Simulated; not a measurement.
# CHGaP (quartet): one geometry, many settings at a displaced geometry (v1)

What do other methods and options give for CHGaP (quartet) at this geometry, and how long do they take?

Method: the settings change from run to run; program: unnamed code, Gaussian basis.

26 further runs of the same task are left out: 1 for a known fault of the program, 14 that didn't finish, 11 set aside as unsound or not needed.

## 1. The system

The geometry is a PBE0/def2-TZVP stationary point (not a proven minimum) with its atoms shifted at random (size 0.040 Å). No spin-orbit coupling is included. The filled d shell of Ga may be among the frozen orbitals whatever the setting's name suggests; the logs give the count.

4 atoms, charge 0, spin multiplicity 4.

Atoms are counted from 1 here; the program's logs count them from 0.

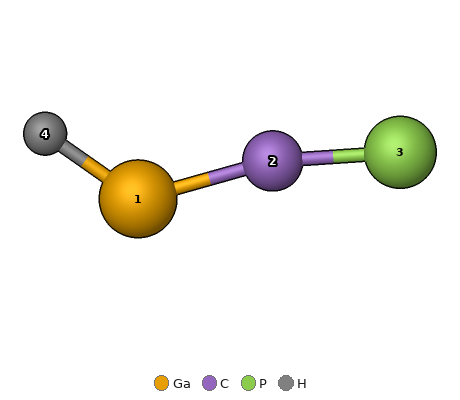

The structure; gallium amber, carbon purple, phosphorus green, hydrogen grey; atoms are numbered from 1 in the order of the file.

## 2. CCSD(T) on UHF/cc-pVDZ

in.yaml reads:

```yaml
crystal:
  periodic: [false, false, false]
  atoms:
    - {symbol: Ga, position_ang: [0.002338, -0.345685, 1.096320]}
    - {symbol: C, position_ang: [0.001512, -0.115275, -0.786919]}
    - {symbol: P, position_ang: [0.049467, -0.259244, -2.514999]}
    - {symbol: H, position_ang: [-0.053317, 0.720204, 2.205599]}
basis:
  gaussian: {orbitals: cc-pVDZ, fitting: {mean_field: def2-universal-jkfit}}
magnetization: {spin_polarized: true, initial_magnetization: 3}
hamiltonian: {pseudopotentials: {relativity: scalar}}
correlation: {method: ccsd_t, electrons: outside_noble_gas}
scf: {lower_state_search: off}
output: {forces: true}
```

The run is started by

```
$ dft run in.yaml --threads 1 --pin off --events-out ev --progress --plain --max-ram 2393MiB
```

The log of the run:

```text
Functional definition: HF
  name "HF"
  cite "Fock, Z. Phys. 61, 126 (1930) doi:10.1007/BF01340294"
  parent pbe
  exchange = exact_x
  correlation = 0
these checks for a lower state are left out or cut short: starts, cluster_reference, orbital_swaps, neighbouring_geometries, increment
487 factors; integrals over basis functions are off by at most 3.6e-1 eV
mean field evaluation 1: about -63074.4502 eV, gradient 1.1e1 eV
mean field evaluation 2: about -63075.6863 eV, gradient 6.6e0 eV
mean field evaluation 4: about -63076.2767 eV, gradient 1.4e0 eV
mean field evaluation 8: about -63076.4227 eV, gradient 1.7e-1 eV
mean field evaluation 16: about -63076.4260 eV, gradient 1.0e-2 eV
mean field -63077.11365470 eV, -2318.0411716071 hartree, gradient 2.6e-6 eV, S^2 4.149975; 0 other end points of the search recorded, 0 dependent functions left out
20 core orbitals not correlated: weight in the atoms' cores, before any rotation towards them, 0.996 or more for the frozen orbitals, at most 0.003 for the correlated occupied ones
reference -63077.11365470 eV, -2318.0411716071 hartree; 8, 5 occupied and 36, 39 virtual orbitals, 487 factors
second order -5.91285000 eV of doubles, -0.00000000 eV of singles
cycle   1  -6.65574366 eV  change   -7.4e-1 eV  update   1.1e-1
cycle   2  -7.11946036 eV  change   -4.6e-1 eV  update   5.7e-2
cycle   3  -7.27752181 eV  change   -1.6e-1 eV  update   4.0e-2
cycle   4  -7.33831565 eV  change   -6.1e-2 eV  update   2.4e-2
cycle   5  -7.36426111 eV  change   -2.6e-2 eV  update   1.1e-2
cycle   6  -7.37528155 eV  change   -1.1e-2 eV  update   5.7e-3
cycle   7  -7.38000307 eV  change   -4.7e-3 eV  update   3.3e-3
cycle   8  -7.38151862 eV  change   -1.5e-3 eV  update   1.9e-3
cycle   9  -7.38220581 eV  change   -6.9e-4 eV  update   1.1e-3
cycle  10  -7.38256101 eV  change   -3.6e-4 eV  update   5.4e-4
cycle  11  -7.38289297 eV  change   -3.3e-4 eV  update   3.1e-4
cycle  12  -7.38281094 eV  change    8.2e-5 eV  update   1.7e-4
cycle  13  -7.38272319 eV  change    8.8e-5 eV  update   9.9e-5
cycle  14  -7.38270512 eV  change    1.8e-5 eV  update   4.8e-5
cycle  15  -7.38273346 eV  change   -2.8e-5 eV  update   2.6e-5
cycle  16  -7.38273842 eV  change   -5.0e-6 eV  update   2.0e-5
cycle  17  -7.38273380 eV  change    4.6e-6 eV  update   1.6e-5
cycle  18  -7.38272064 eV  change    1.3e-5 eV  update   1.5e-5
cycle  19  -7.38271643 eV  change    4.2e-6 eV  update   1.2e-5
cycle  20  -7.38272811 eV  change   -1.2e-5 eV  update   8.9e-6
cycle  21  -7.38273758 eV  change   -9.5e-6 eV  update   5.1e-6
cycle  22  -7.38273619 eV  change    1.4e-6 eV  update   3.0e-6
cycle  23  -7.38273250 eV  change    3.7e-6 eV  update   1.8e-6
cycle  24  -7.38272990 eV  change    2.6e-6 eV  update   1.1e-6
cycle  25  -7.38272926 eV  change    6.4e-7 eV  update   5.7e-7
cycle  26  -7.38272914 eV  change    1.2e-7 eV  update   3.1e-7
cycle  27  -7.38272926 eV  change   -1.2e-7 eV  update   1.7e-7
cycle  28  -7.38272925 eV  change    1.3e-8 eV  update   1.1e-7
cycle  29  -7.38272930 eV  change   -5.1e-8 eV  update   6.7e-8
perturbative correction -0.35776257 eV, -0.0131475318 hartree
the calculation of the forces begins
Total energy: -63084.85414657 eV, -2318.3256294364 hartree
Relativity: scalar
Atom 0 at     0.002338    -0.345685     1.096320 Å, force     0.028467    -0.704630     0.201025 eV/Å
Atom 1 at     0.001512    -0.115275    -0.786919 Å, force     0.007640     0.197400    -0.519217 eV/Å
Atom 2 at     0.049467    -0.259244    -2.514999 Å, force    -0.006416    -0.019937    -0.066874 eV/Å
Atom 3 at    -0.053317     0.720204     2.205599 Å, force    -0.029691     0.527168     0.385065 eV/Å
Dipole moment:     0.001436    -0.016883     0.068329 e Å
Checks for a lower state left out: starts, cluster_reference, orbital_swaps, neighbouring_geometries, increment
```

It took 7.5 s on 1 thread of Arm Neoverse V2, shared host.

From the report: ⟨S²⟩ of the determinant 4.150 (pure quartet: 3.75); correlation -7.7405 eV; T1 0.060; largest double amplitude 0.12.

## 3. MP2 on UHF/6-31G

in.yaml reads:

```yaml
crystal:
  periodic: [false, false, false]
  atoms:
    - {symbol: Ga, position_ang: [0.002338, -0.345685, 1.096320]}
    - {symbol: C, position_ang: [0.001512, -0.115275, -0.786919]}
    - {symbol: P, position_ang: [0.049467, -0.259244, -2.514999]}
    - {symbol: H, position_ang: [-0.053317, 0.720204, 2.205599]}
basis:
  gaussian: {orbitals: 6-31G}
magnetization: {spin_polarized: true, initial_magnetization: 3}
correlation: {method: mp2, electrons: all}
```

The command is unchanged.

The log of the run:

```text
Functional definition: HF
  name "HF"
  cite "Fock, Z. Phys. 61, 126 (1930) doi:10.1007/BF01340294"
  parent pbe
  exchange = exact_x
  correlation = 0
550 factors; integrals over basis functions are off by at most 7.0e-4 eV
mean field evaluation 1: about -62635.6319 eV, gradient 1.0e1 eV
mean field evaluation 2: about -62635.7178 eV, gradient 1.0e1 eV
mean field evaluation 4: about -62637.0623 eV, gradient 2.5e0 eV
mean field evaluation 8: about -62637.3301 eV, gradient 5.8e-1 eV
mean field evaluation 16: about -62637.3683 eV, gradient 5.4e-2 eV
mean field evaluation 32: about -62638.0079 eV, gradient 3.6e-6 eV
mean field evaluation 64: about -62637.0940 eV, gradient 2.8e0 eV
mean field evaluation 96: about -62637.8361 eV, gradient 5.0e-1 eV
mean field evaluation 128: about -62637.5639 eV, gradient 1.2e-1 eV
mean field evaluation 160: about -62637.3680 eV, gradient 2.3e-3 eV
mean field -62638.00794685 eV, -2301.9043344800 hartree, gradient 1.8e-6 eV, S^2 4.132341; 10 other end points of the search recorded, 0 dependent functions left out
reference -62638.00794685 eV, -2301.9043344800 hartree; 28, 25 occupied and 25, 28 virtual orbitals, 550 factors
second order -9.38034313 eV of doubles, -0.00000000 eV of singles
Total energy: -62647.38828998 eV, -2302.2490557317 hartree
```

Run time: 4 s. Hardware: 1 thread of Arm Neoverse V2, shared host.

From the report: ⟨S²⟩ of the determinant 4.132 (pure quartet: 3.75).

## 4. HF/cc-pVDZ

in.yaml, as its differences from that of step 3:

```diff
@@ -8,4 +8,5 @@
 basis:
-  gaussian: {orbitals: 6-31G}
-magnetization: {spin_polarized: true, initial_magnetization: 3}
-correlation: {method: mp2, electrons: all}
+  gaussian: {orbitals: cc-pVDZ}
+magnetization: {spin_polarized: false, initial_magnetization: 3}
+hamiltonian: {xc: hf}
+output: {orbitals: {seedname: orbitals}}
```

Launched as before.

The log of the run:

```text
Functional definition: HF
  name "HF"
  cite "Fock, Z. Phys. 61, 126 (1930) doi:10.1007/BF01340294"
  parent pbe
  exchange = exact_x
  correlation = 0
693 factors; integrals over basis functions are off by at most 8.1e-4 eV
mean field evaluation 1: about -62645.2451 eV, gradient 1.2e1 eV
mean field evaluation 2: about -62645.2749 eV, gradient 1.2e1 eV
mean field evaluation 4: about -62646.5517 eV, gradient 3.7e0 eV
mean field evaluation 8: about -62646.7372 eV, gradient 9.0e-1 eV
mean field evaluation 16: about -62646.7953 eV, gradient 2.1e-1 eV
mean field evaluation 32: about -62646.7934 eV, gradient 6.4e-3 eV
mean field evaluation 64: about -62647.1493 eV, gradient 3.2e-1 eV
mean field evaluation 96: about -62647.1487 eV, gradient 3.5e-1 eV
mean field evaluation 128: about -62643.8234 eV, gradient 1.1e1 eV
mean field evaluation 160: about -62646.2462 eV, gradient 3.4e0 eV
mean field evaluation 192: about -62646.7934 eV, gradient 2.4e-2 eV
mean field evaluation 224: about -62645.8820 eV, gradient 1.8e-1 eV
mean field evaluation 256: about -62646.7934 eV, gradient 6.0e-3 eV
mean field evaluation 288: about -62634.8694 eV, gradient 5.5e0 eV
mean field -62647.22070058 eV, -2302.2428969348 hartree, gradient 6.2e-6 eV, S^2 3.750000; 4 other end points of the search recorded, 0 dependent functions left out
reference -62647.22070058 eV, -2302.2428969348 hartree; 28, 25 occupied and 36, 39 virtual orbitals, 693 factors
Total energy: -62647.22070058 eV, -2302.2428969348 hartree
```

Wall time 5 s (1 thread of Arm Neoverse V2, shared host).

## 5. MP2 on ROHF/cc-pVDZ

in.yaml, as its differences from that of step 4:

```diff
@@ -10,3 +10,2 @@
 magnetization: {spin_polarized: false, initial_magnetization: 3}
-hamiltonian: {xc: hf}
-output: {orbitals: {seedname: orbitals}}
+correlation: {method: mp2, electrons: outside_noble_gas}
```

The command is unchanged.

The log of the run:

```text
Functional definition: HF
  name "HF"
  cite "Fock, Z. Phys. 61, 126 (1930) doi:10.1007/BF01340294"
  parent pbe
  exchange = exact_x
  correlation = 0
693 factors; integrals over basis functions are off by at most 8.1e-4 eV
mean field evaluation 1: about -62645.2451 eV, gradient 1.2e1 eV
mean field evaluation 2: about -62645.2749 eV, gradient 1.2e1 eV
mean field evaluation 4: about -62646.5517 eV, gradient 3.7e0 eV
mean field evaluation 8: about -62646.7372 eV, gradient 9.0e-1 eV
mean field evaluation 16: about -62646.7953 eV, gradient 2.1e-1 eV
mean field evaluation 32: about -62646.7934 eV, gradient 6.4e-3 eV
mean field evaluation 64: about -62647.1806 eV, gradient 4.1e-1 eV
mean field evaluation 96: about -62646.7576 eV, gradient 1.5e0 eV
mean field evaluation 128: about -62647.1566 eV, gradient 5.7e-1 eV
mean field evaluation 160: about -62646.7929 eV, gradient 2.3e-1 eV
mean field evaluation 192: about -62647.2206 eV, gradient 5.2e-2 eV
mean field -62647.22070058 eV, -2302.2428969348 hartree, gradient 2.8e-6 eV, S^2 3.750000; 12 other end points of the search recorded, 0 dependent functions left out
mean field evaluation 224: about -62647.0482 eV, gradient 3.7e-2 eV
mean field evaluation 256: about -62647.7183 eV, gradient 1.1e0 eV
mean field evaluation 288: about -62647.4439 eV, gradient 1.2e0 eV
mean field evaluation 320: about -62647.5176 eV, gradient 1.1e0 eV
20 core orbitals not correlated: weight in the atoms' cores, before any rotation towards them, 0.995 or more for the frozen orbitals, at most 0.004 for the correlated occupied ones
reference -62647.22070058 eV, -2302.2428969348 hartree; 8, 5 occupied and 36, 39 virtual orbitals, 693 factors
second order -6.67478844 eV of doubles, -0.13846767 eV of singles
Total energy: -62654.03395669 eV, -2302.4932794788 hartree
```

Wall time 13 s (1 thread of Arm Neoverse V2, shared host).

## 6. CCSD on ROHF/cc-pVDZ

in.yaml, as its differences from that of step 5:

```diff
@@ -8,4 +8,6 @@
 basis:
-  gaussian: {orbitals: cc-pVDZ}
+  gaussian: {orbitals: cc-pVDZ, point_charges: [{charge: 0.50, position_ang: [3.867, 0.062, -0.020]}]}
 magnetization: {spin_polarized: false, initial_magnetization: 3}
-correlation: {method: mp2, electrons: outside_noble_gas}
+hamiltonian: {pseudopotentials: {relativity: scalar}}
+correlation: {method: ccsd, electrons: valence}
+scf: {lower_state_search: full}
```

Launched as before.

The log of the run:

```text
Functional definition: HF
  name "HF"
  cite "Fock, Z. Phys. 61, 126 (1930) doi:10.1007/BF01340294"
  parent pbe
  exchange = exact_x
  correlation = 0
692 factors; integrals over basis functions are off by at most 8.1e-4 eV
mean field evaluation 1: about -63074.6691 eV, gradient 1.3e1 eV
mean field evaluation 2: about -63074.6733 eV, gradient 1.3e1 eV
mean field evaluation 4: about -63075.9852 eV, gradient 3.7e0 eV
mean field evaluation 8: about -63076.2251 eV, gradient 2.3e-1 eV
mean field evaluation 16: about -63076.2289 eV, gradient 1.1e-2 eV
mean field evaluation 32: about -63074.6655 eV, gradient 1.3e1 eV
mean field evaluation 64: about -63076.5445 eV, gradient 2.5e-1 eV
mean field evaluation 96: about -63076.5491 eV, gradient 4.7e-2 eV
mean field evaluation 128: about -63076.1867 eV, gradient 1.0e0 eV
mean field evaluation 160: about -63076.5465 eV, gradient 1.6e-1 eV
mean field evaluation 192: about -63016.8763 eV, gradient 1.2e2 eV
mean field evaluation 224: about -63036.0929 eV, gradient 6.7e1 eV
mean field evaluation 256: about -63076.2188 eV, gradient 5.4e-1 eV
mean field evaluation 288: about -63076.5492 eV, gradient 3.0e-2 eV
mean field evaluation 320: about -63076.4970 eV, gradient 7.1e-1 eV
mean field evaluation 352: about -63076.1679 eV, gradient 5.8e-1 eV
mean field evaluation 384: about -63076.1020 eV, gradient 1.7e-3 eV
mean field evaluation 416: about -63075.1464 eV, gradient 1.8e-1 eV
mean field evaluation 448: about -63075.1680 eV, gradient 1.4e-1 eV
mean field evaluation 480: about -63073.5789 eV, gradient 3.5e-2 eV
mean field evaluation 512: about -63074.1681 eV, gradient 7.8e0 eV
mean field evaluation 544: about -63070.7942 eV, gradient 1.2e0 eV
mean field evaluation 576: about -63073.1572 eV, gradient 2.1e-1 eV
mean field evaluation 608: about -63075.5863 eV, gradient 9.2e0 eV
mean field evaluation 640: about -63075.0899 eV, gradient 4.5e-1 eV
mean field evaluation 672: about -63073.6535 eV, gradient 3.8e0 eV
mean field evaluation 704: about -63073.6424 eV, gradient 8.7e0 eV
mean field evaluation 736: about -63074.4107 eV, gradient 8.8e0 eV
mean field evaluation 768: about -63073.1787 eV, gradient 2.4e-1 eV
mean field evaluation 800: about -63073.2380 eV, gradient 2.8e-3 eV
mean field evaluation 832: about -63073.2667 eV, gradient 3.0e-3 eV
mean field evaluation 864: about -63073.2667 eV, gradient 7.6e-4 eV
mean field -63076.54920866 eV, -2318.0204285977 hartree, gradient 3.1e-6 eV, S^2 3.750000; 32 other end points of the search recorded, 0 dependent functions left out
mean field evaluation 896: about -63076.9112 eV, gradient 3.0e0 eV
mean field evaluation 928: about -63076.8563 eV, gradient 3.2e-1 eV
mean field evaluation 960: about -63076.6619 eV, gradient 6.2e-2 eV
determinant -63076.54920866 eV, -2318.0204285977 hartree, with singles and doubles -63085.02259368 eV, -2318.3318197537 hartree
determinant -63076.22915289 eV, -2318.0086667649 hartree, with singles and doubles -63084.72377439 eV, -2318.3208383472 hartree
determinant -63076.22914722 eV, -2318.0086665566 hartree, with singles and doubles -63084.72715074 eV, -2318.3209624259 hartree
determinant -63076.10197068 eV, -2318.0039929051 hartree, with singles and doubles -63084.39540344 eV, -2318.3087709375 hartree
determinant -63075.16940279 eV, -2317.9697216673 hartree, with singles and doubles -63083.46989730 eV, -2318.2747592141 hartree
determinant -63074.02202969 eV, -2317.9275564833 hartree, with singles and doubles -63082.55793159 eV, -2318.2412450923 hartree
determinant -63073.63874769 eV, -2317.9134711297 hartree, with singles and doubles -63082.62751273 eV, -2318.2438021523 hartree
determinant -63073.57498380 eV, -2317.9111278500 hartree, with singles and doubles -63082.54809886 eV, -2318.2408837462 hartree
determinant -63073.26669988 eV, -2317.8997986248 hartree, with singles and doubles -63082.30663259 eV, -2318.2320100245 hartree
determinant -63073.23796138 eV, -2317.8987425046 hartree, with singles and doubles -63081.73485917 eV, -2318.2109977391 hartree
determinant -63073.09179868 eV, -2317.8933711245 hartree, with singles and doubles -63082.22110260 eV, -2318.2288668553 hartree
determinant -63076.54920866 eV, -2318.0204285977 hartree, with singles and doubles -63085.02908393 eV, -2318.3320582660 hartree
determinant -63076.22915289 eV, -2318.0086667649 hartree, with singles and doubles -63084.73036989 eV, -2318.3210807273 hartree
determinant -63076.22914722 eV, -2318.0086665566 hartree, with singles and doubles -63084.72999278 eV, -2318.3210668690 hartree
15 core orbitals not correlated: weight in the atoms' cores, before any rotation towards them, 1.000 or more for the frozen orbitals, at most 0.000 for the correlated occupied ones
reference -63076.54920866 eV, -2318.0204285977 hartree; 13, 10 occupied and 36, 39 virtual orbitals, 692 factors
second order -7.27277006 eV of doubles, -0.14326310 eV of singles
cycle   1  -8.47987054 eV  change    4.7e-6 eV  update   4.6e-6
Total energy: -63085.02907920 eV, -2318.3320580922 hartree
Relativity: scalar
```

It took 59 s on 1 thread of Arm Neoverse V2, shared host.

From the report: correlation -8.4799 eV; T1 0.028; largest double amplitude 0.10.

## 7. MP2 on UHF/cc-pVDZ

in.yaml reads:

```yaml
crystal:
  periodic: [false, false, false]
  atoms:
    - {symbol: Ga, position_ang: [0.002338, -0.345685, 1.096320]}
    - {symbol: C, position_ang: [0.001512, -0.115275, -0.786919]}
    - {symbol: P, position_ang: [0.049467, -0.259244, -2.514999]}
    - {symbol: H, position_ang: [-0.053317, 0.720204, 2.205599]}
basis:
  gaussian: {orbitals: cc-pVDZ}
magnetization: {spin_polarized: true, initial_magnetization: 3}
correlation: {method: mp2, electrons: outside_noble_gas}
scf: {lower_state_search: light}
```

The command is unchanged.

The log of the run:

```text
Functional definition: HF
  name "HF"
  cite "Fock, Z. Phys. 61, 126 (1930) doi:10.1007/BF01340294"
  parent pbe
  exchange = exact_x
  correlation = 0
693 factors; integrals over basis functions are off by at most 8.1e-4 eV
mean field evaluation 1: about -62645.0139 eV, gradient 1.1e1 eV
mean field evaluation 2: about -62645.0476 eV, gradient 1.1e1 eV
mean field evaluation 4: about -62646.6939 eV, gradient 2.9e0 eV
mean field evaluation 8: about -62647.0125 eV, gradient 6.2e-1 eV
mean field evaluation 16: about -62647.0479 eV, gradient 4.5e-2 eV
mean field evaluation 32: about -62647.7321 eV, gradient 1.3e-2 eV
mean field evaluation 64: about -62646.9275 eV, gradient 2.5e0 eV
mean field evaluation 96: about -62647.5384 eV, gradient 8.8e-8 eV
mean field evaluation 128: about -62647.4989 eV, gradient 2.3e0 eV
mean field evaluation 160: about -62647.0476 eV, gradient 6.1e-2 eV
mean field -62647.73211588 eV, -2302.2616911007 hartree, gradient 5.7e-6 eV, S^2 4.149859; 10 other end points of the search recorded, 0 dependent functions left out
20 core orbitals not correlated: weight in the atoms' cores, before any rotation towards them, 0.996 or more for the frozen orbitals, at most 0.003 for the correlated occupied ones
reference -62647.73211588 eV, -2302.2616911007 hartree; 8, 5 occupied and 36, 39 virtual orbitals, 693 factors
second order -5.90651135 eV of doubles, -0.00000000 eV of singles
Total energy: -62653.63862723 eV, -2302.4787513891 hartree
```

Run time: 8 s. Hardware: 1 thread of Arm Neoverse V2, shared host.

From the report: ⟨S²⟩ of the determinant 4.150 (pure quartet: 3.75).

## 8. HF/cc-pVDZ

in.yaml, as its differences from that of step 7:

```diff
@@ -8,5 +8,5 @@
 basis:
-  gaussian: {orbitals: cc-pVDZ}
+  gaussian: {orbitals: cc-pVDZ, point_charges: [{charge: 0.50, position_ang: [4.067, 0.550, 0.743]}]}
 magnetization: {spin_polarized: true, initial_magnetization: 3}
-correlation: {method: mp2, electrons: outside_noble_gas}
-scf: {lower_state_search: light}
+hamiltonian: {xc: hf}
+output: {orbitals: {seedname: orbitals}}
```

Same command.

The log of the run:

```text
Functional definition: HF
  name "HF"
  cite "Fock, Z. Phys. 61, 126 (1930) doi:10.1007/BF01340294"
  parent pbe
  exchange = exact_x
  correlation = 0
693 factors; integrals over basis functions are off by at most 8.1e-4 eV
mean field evaluation 1: about -62645.0467 eV, gradient 1.1e1 eV
mean field evaluation 2: about -62645.0804 eV, gradient 1.1e1 eV
mean field evaluation 4: about -62646.7062 eV, gradient 3.0e0 eV
mean field evaluation 8: about -62647.0365 eV, gradient 6.2e-1 eV
mean field evaluation 16: about -62647.3453 eV, gradient 1.0e0 eV
mean field evaluation 32: about -62647.6672 eV, gradient 5.5e-6 eV
mean field evaluation 64: about -62647.3120 eV, gradient 1.3e0 eV
mean field evaluation 96: about -62647.3343 eV, gradient 7.3e-1 eV
mean field evaluation 128: about -62646.0579 eV, gradient 4.0e-1 eV
mean field evaluation 160: about -62646.6240 eV, gradient 5.6e0 eV
mean field evaluation 192: about -62647.3735 eV, gradient 1.2e0 eV
mean field evaluation 224: about -62646.9916 eV, gradient 4.8e-1 eV
mean field evaluation 256: about -62647.0794 eV, gradient 2.7e-1 eV
mean field evaluation 288: about -62647.6499 eV, gradient 3.0e-1 eV
mean field -62647.66722225 eV, -2302.2593063036 hartree, gradient 3.4e-6 eV, S^2 4.150501; 4 other end points of the search recorded, 0 dependent functions left out
reference -62647.66722225 eV, -2302.2593063036 hartree; 28, 25 occupied and 36, 39 virtual orbitals, 693 factors
Total energy: -62647.66722225 eV, -2302.2593063036 hartree
```

Wall time 6.5 s (1 thread of Arm Neoverse V2, shared host).

From the report: ⟨S²⟩ of the determinant 4.151 (pure quartet: 3.75).

[end of part 1 of 2]
